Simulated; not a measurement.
Single-point calculation of MoTe₂

- system: MoTe₂ (P-6m2, 3 atoms in the cell)
- method: DFT PBE, scalar-relativistic, plane waves, PAW, PAW set soft_1, no spin polarisation

The structure derives from a Materials Project entry. Figures and captions count atoms from 1; the log counts them from 0 in places.

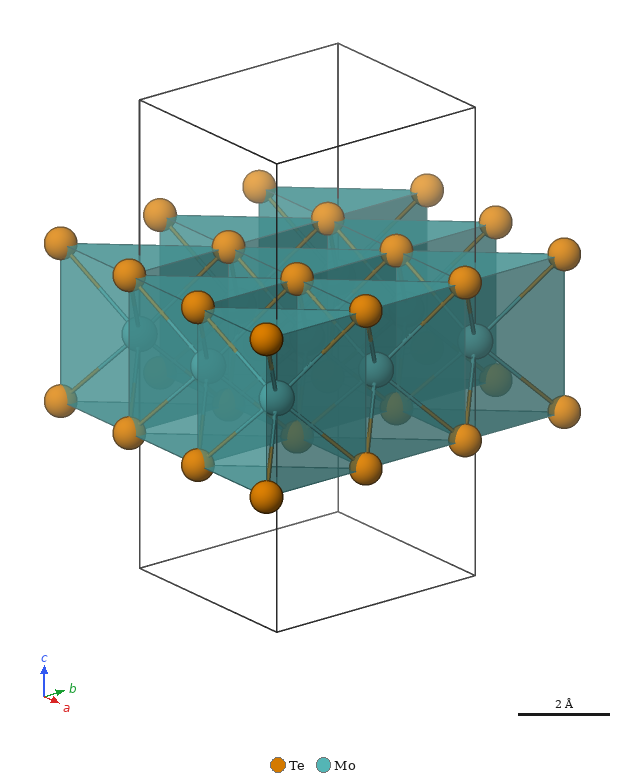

**Figure 1.** The structure as given in the input (polyhedral view of the 2 × 2 repeat of the cell, with the vacuum cut short, seen slightly off an axis; polyhedra are completed across the faces of the cell).

The input
```yaml
crystal:
  lattice:
    - [3.7209, 0.0, 0.0]
    - [-1.86045, 3.2223939249, 0.0]
    - [0.0, 0.0, 17.2263]
  atoms:
    - { symbol: Te, position: [0.3333333333, 0.6666666667, 0.89679699] }
    - { symbol: Te, position: [0.3333333333, 0.6666666667, 0.10320301] }
    - { symbol: Mo, position: [0.0, 0.0, 0.0] }
basis:
  ecutwfc: 420
kpoints:
  mp_grid: { grid: [9, 9, 2] }
hamiltonian:
  xc: pbe
  pseudopotentials: { kind: paw, paw: { folder: soft_1 } }
scf:
  occupations: { method: gaussian, width: 0.05 }
output:
  forces: true
  stress: true
  eigenvalues: true
  write_density: true
  write_potential: true
  elf: true
  volumetric_format: npy
```

Command:
```bash
dft run input.yaml --threads 1 --pin off --max-ram 2048MiB --backend cpu --events-out ev --progress --plain --runs-dir out
```

Output
```
Engine: dft, aarch64-unknown-linux-gnu
Pseudopotentials: kind: paw
Pseudopotential: Te, paw, valence charge 16, recommended cutoff 420 eV (normal), [file]
Pseudopotential: Mo, paw, valence charge 14, recommended cutoff 420 eV (normal), [file]
Functional definition: PBE
  parameter kappa = 0.804
  parameter beta = 0.06672455060314922
  exchange = pbe_x(kappa = kappa, mu = beta*pi^2/3)
  correlation = pbe_c(beta = beta)
Crystal: 3 atoms, lattice volume = 206.547 Å³
Basis set: ecut = 420 eV, 4077 PW (Γ), exchange–correlation on 50×50×240 points (8 copies of the dense FFT grid, shifted against one another)
Bands: 28, of which v1, the nominal top of the filled ones, is band 23 counted from 1 (22 counted from 0)
Symmetry: 12 space group operations
Space group: P-6m2 (ITA 187), of the structure as read, at distance tolerance 5.9e-5 Å
k-points: 24 of 162 (time reversal used)
Non-local potential: Te, projectors of the file, l = 0: 2, l = 1: 2, l = 2: 2, l = 3: 1
Non-local potential: Mo, projectors of the file, l = 0: 3, l = 1: 2, l = 2: 2, l = 3: 1
PAW form: soft (Blöchl's): semilocal exchange-correlation on the pseudo side does not see the compensation charge
PAW one-centre angular grid: Te, 590 points (default); XC on 64 Gauss nodes
PAW one-centre angular grid: Mo, 590 points (default); XC on 64 Gauss nodes
Initial density: superposition of atomic densities (neutral atoms: chi_scale 0, normalization atom)
Initial wavefunctions: pseudopotential atomic-orbital guess
Functional: x = pbe(κ = 0.804, μ = 0.2195149727645171), c = pbe(β = 0.06672455060314922)
SCF iter   1: F=—  HF=-18917.554197 eV  |F-HF|=—  |Δ(HF+E_count)|=         —  Δρ=3.39e-2  dr2=3.68e0  ethr=3.10e-3  ⟨swp⟩=10.0  Hψ=3496  notcnv=0
preconditioner: auto → Resta (q_TF=auto, 2.124 Å⁻¹)  ε∞=3.3  [insulator: Δε(μ)=0.788 eV  Ē_g=7.227 eV  σ=0.050 eV  W_gap=1.00  n_scr=40 (ndim 8)  ℏωp=11.0 eV  f_vac=0.571  D(μ)=0.00/eV (n_scr^D=0)  ε∞_Penn≈3.3  vacuum switching on, ρ_ref=3.8e-3 e/Å³]
SCF iter   2: F=—  HF=-18917.308638 eV  |F-HF|=—  |Δ(HF+E_count)|=   2.46e-1  Δρ=2.42e-2  dr2=4.43e0  ethr=3.10e-3  ⟨swp⟩=3.0  Hψ=1524  notcnv=0  defer=24
SCF iter   3: F=—  HF=-18916.865957 eV  |F-HF|=—  |Δ(HF+E_count)|=   4.43e-1  Δρ=1.07e-2  dr2=2.74e-1  ethr=3.10e-3  ⟨swp⟩=3.0  Hψ=1020  notcnv=0  defer=22
SCF iter   4: F=—  HF=-18916.808666 eV  |F-HF|=—  |Δ(HF+E_count)|=   5.73e-2  Δρ=2.20e-3  dr2=1.36e-2  ethr=5.96e-4  ⟨swp⟩=2.2  Hψ=1064  notcnv=0  defer=24
SCF iter   5: F=—  HF=-18916.808179 eV  |F-HF|=—  |Δ(HF+E_count)|=   4.88e-4  Δρ=6.37e-4  dr2=1.30e-3  ethr=2.95e-5  ⟨swp⟩=2.0  Hψ=881  notcnv=0  defer=24
SCF iter   6: F=—  HF=-18916.808208 eV  |F-HF|=—  |Δ(HF+E_count)|=   2.98e-5  Δρ=1.56e-4  dr2=9.11e-5  ethr=2.83e-6  ⟨swp⟩=2.0  Hψ=858  notcnv=0  defer=24
SCF iter   7: F=—  HF=-18916.808269 eV  |F-HF|=—  |Δ(HF+E_count)|=   6.03e-5  Δρ=4.96e-5  dr2=9.29e-6  ethr=1.98e-7  ⟨swp⟩=2.3  Hψ=1007  notcnv=0  defer=24
SCF iter   8: F=—  HF=-18916.808269 eV  |F-HF|=—  |Δ(HF+E_count)|=   6.00e-7  Δρ=1.13e-5  dr2=4.66e-7  ethr=2.02e-8  ⟨swp⟩=3.0  Hψ=1221  notcnv=0  defer=24
SCF iter   9: F=-18916.808269 eV  HF=-18916.808269 eV  |F-HF|=9.89e-9  |Δ(HF+E_count)|=   2.10e-8  Δρ=2.91e-6  dr2=2.87e-8  ethr=2.17e-10  ⟨swp⟩=18.7  Hψ=5524  notcnv=0
SCF 1 converged in 9 iterations: F = -18916.808269 eV  dr2 = 2.87e-8
  greatest PAW one-centre occupation: 0.999 electrons in one spin orbital (limit 2), on the Mo atom at site 2 (counted from 0), in its partial waves of l = 0
WARN: The output density's exchange-correlation potential varies sharply where the density is thin. Do not read a vacuum level from v_tot or v_xc, or from such a field of the output density. On a cell that repeats whose density bears no net charge and no dipole along the vacuum's axis use v_es (v_loc + v_h of the components); under efield.dipole_correction with no amplitude use v_es + v_field, which holds any external_charges[].barrier, or the levels of the report's work_function block, which leave it out; under a non-zero efield.amplitude the vacuum is tilted and has no level; on a cell that repeats and bears such a dipole with no correction it is tilted too, and efield.dipole_correction with no amplitude gives each side of its ramp a level where efield: is served; in a cell that repeats whose density bears a net charge (total_charge, or a fill off its count) it is curved and has none; of a slab under crystal.periodic whose density bears no net charge use v_es, which has a level on each side, short of where the two are joined; of another it falls or rises all the way out and has none; of a slab beside external_charges read slab_vacuum_level instead, which it has where they leave it neutral. The grid or the basis barely resolves most such structure, and the values can differ between equally converged runs; as a rule a tighter scf.convergence.dr2_threshold does not remove it. Where the density itself ripples (under the LDA too) a higher basis.ecutwfc lessens it. The files hold the spikes' plane waves up to the density's cutoff. Files: v_tot_of_output_density and the like, and their columns of v_z.tsv (output.write_potential); v_xc_of_output_density and the like, and their columns of v_comp_z.tsv (output.write_potential_components). Measured: with its Gaussian average of σ = 0.25 Å subtracted twice, the exchange-correlation potential is over 0.1 eV at 691 of the grid points where the equally averaged density (valence and model cores) is under 1e-3 e/Å³, and 0.916 eV at the most among them, at an averaged density of 6.4e-8 e/Å³. See output.write_potential in the manual, Limitations
SCF converged after 9 iterations
Free energy (F): -18916.808269 eV
Harris-Foulkes:  -18916.808269 eV  (|F-HF|=9.89e-9)
Internal energy: -18916.808269 eV  (E = F + TS)
E sigma→0 (E₀):  -18916.808269 eV
Fermi energy:    1.626606 eV
--- Per-component energies (eV) ---
  E_band       = -1073.644970
  E_kinetic    = 761.664130
  E_local      = -25556.297483  (includes V_loc(G=0)·N_el)
  E_nonlocal   = 281.840777
  E_hartree    = 12406.114830
  E_xc         = -418.323026
  E_vxc        = -419.791342  (∫ρ·V_xc dr)
  E_paw        = -12555.449840  (= ΣΔE_a)
  E_vpaw       = -953.290131  (= ΣTr[D̂ρ^β])
  E_aug_tail   = 0.000225  (compensation charges beyond the density's cutoff)
  E_ewald      = 6163.642117
  E_smearing   = -0.000000  (= −TS)
  E_closure    = 0.000000  (closes the sum)
  Σ components = -18916.808269   (vs F -18916.808269, Δ=0.00e0)
--- Forces (eV/Å), atoms counted from 1 ---
  atom   1  Te    -0.00000000    -0.00000000     0.33780088
  atom   2  Te    -0.00000000    -0.00000000    -0.33780088
  atom   3  Mo     0.00000000     0.00000000     0.00000000
  max |Σ_I F_I| component: 1.11e-16 eV/Å
--- Stress (GPa, compression-positive) ---
       -2.621709      -0.000000       0.000000
        0.000000      -2.621709       0.000000
        0.000000       0.000000      -0.931824
  P = ⅓ Tr σ = -2.0584 GPa (-20.584 kbar)
--- Band table (eV; the first three rows and the last of 24) ---
  k-point 0: bands = ["-59.5280", "-35.1485", "-35.1485", "-35.1390", "-35.1390", "-35.0896", "-35.0896", "-35.0797", "-35.0797", "-35.0664", "-35.0566", "-33.5821", "-33.5652", "-33.5652", "-10.7881", "-9.8319", "-3.2379", "-0.4926", "-0.4926", "0.0483", "0.2658", "0.2658", "1.1701", "3.8817", "3.8817", "4.1413", "4.1413", "5.4536"]
  k-point 1: bands = ["-59.5280", "-35.1485", "-35.1485", "-35.1390", "-35.1390", "-35.0896", "-35.0896", "-35.0797", "-35.0797", "-35.0664", "-35.0566", "-33.5821", "-33.5652", "-33.5652", "-10.7881", "-9.8319", "-3.2379", "-0.4926", "-0.4926", "0.0483", "0.2659", "0.2659", "1.1701", "3.8817", "3.8817", "4.1413", "4.1413", "5.5634"]
  k-point 2: bands = ["-59.5276", "-35.1474", "-35.1469", "-35.1402", "-35.1378", "-35.0903", "-35.0896", "-35.0816", "-35.0798", "-35.0659", "-35.0558", "-33.5774", "-33.5746", "-33.5668", "-10.6532", "-9.7420", "-3.0851", "-0.8238", "-0.4307", "-0.3816", "0.0776", "0.5731", "1.1003", "3.4156", "3.5139", "3.8598", "4.0300", "5.7357"]
  k-point 23: bands = ["-59.5236", "-35.1483", "-35.1365", "-35.1329", "-35.1326", "-35.1028", "-35.0925", "-35.0837", "-35.0825", "-35.0627", "-35.0500", "-33.6334", "-33.6020", "-33.5376", "-9.0925", "-8.7214", "-2.7231", "-2.6494", "-2.1142", "-1.5777", "-1.2613", "-0.1939", "1.2315", "2.0217", "3.3187", "3.4263", "4.8013", "6.1820"]
```

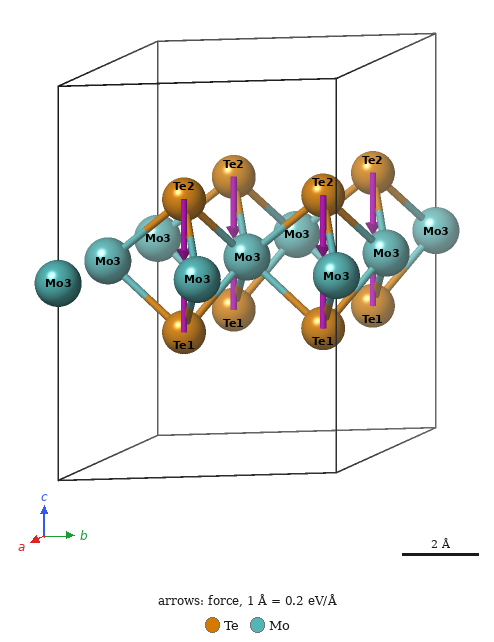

**Figure 2.** Forces on the atoms as pink arrows (ball-and-stick view of the 2 × 2 repeat of the cell, with the vacuum cut short, seen slightly off an axis; atoms are numbered from 1 in the order of the input). The largest act on Te1, Te2 (0.34 eV/Å). The geometry is not a stationary point of this energy.

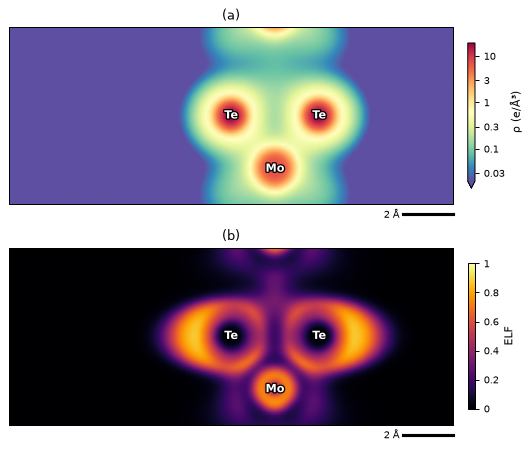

**Figure 3.** (a) valence charge density (pseudo); (b) ELF on the (110) plane of the conventional cell. Te–Mo (2.79 Å): ρ is about 0.41 e/Å³ halfway; the ELF is about 0.60 at the midpoint. The density dies away to nearly zero in the voids. The strong features right at Mo lie inside the PAW spheres (semicore, d or f shells) and say nothing about bonding. The fields are those of the smooth PAW valence density.

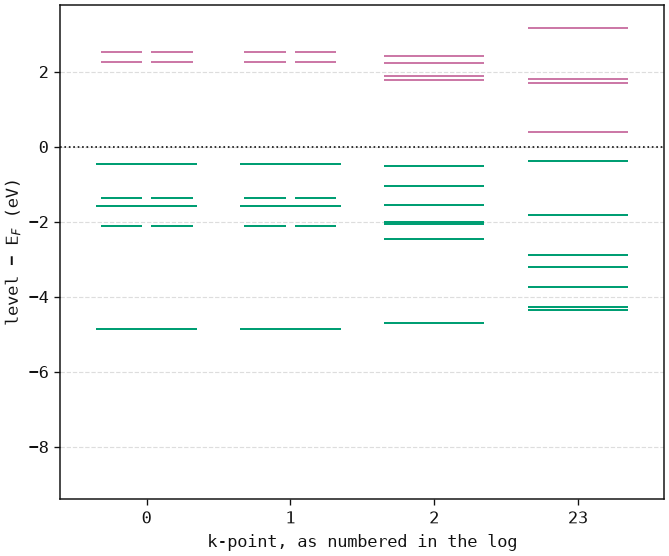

**Figure 4.** Kohn–Sham levels near the Fermi level (dotted) at the few k-points that the log prints; levels within 0.02 eV of each other stand side by side. Among these points the highest filled and lowest empty levels are 0.79 eV apart, which is the gap on the mesh.

Key numbers

- outcome: converged
- space group (tolerance 0.01 Å): P-6m2 (187)
- electrons treated: 46
- free energy: −18916.8083 eV
- Fermi energy: 1.627 eV
- gap on the k-point mesh: 0.79 eV
- pressure: −2.06 GPa
- largest force (length of the vector): 0.338 eV/Å
- hardware: 1 thread of Arm Neoverse N1, 98 GiB of memory available, shared host
- wall time: 29 s
- peak memory: 0.41 GiB

Notes

The program warns: the exchange-correlation potential is rough where the density is thin.
